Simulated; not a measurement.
# LiCl: infrared lines

LiCl in the cubic space group Fm3̄m, with a = 4.965 Å. The modes were computed with LDA by linear response. Each line is drawn with a width of 8 cm⁻¹, chosen for the plot; the lines are those of transverse modes, and the longitudinal ones of polar modes lie higher.

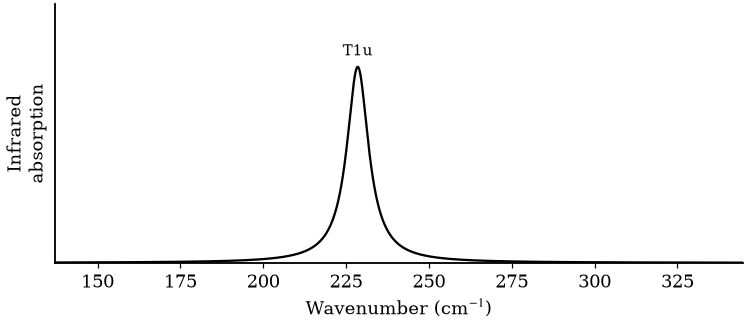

With two atoms in the primitive cell there are 3 optical modes. The two transverse ones lie at 228.5 cm⁻¹; the longitudinal one is lifted by its electric field. The crystal has a centre of inversion, so no mode shows in both spectra. The vibrations raise the dielectric constant from 3.19 (electrons alone) to 10.40. By the Lyddane–Sachs–Teller relation the longitudinal partner of the single infrared mode then lies at 413 cm⁻¹.

Run time: 47 s on 2 threads of Intel Xeon Platinum 8375C at 2.90GHz (Ice Lake), shared host (DFPT phonons and Raman tensors, LDA, LiCl, 2 atoms, k-mesh 8×8×8, cutoff 1006.8 eV).
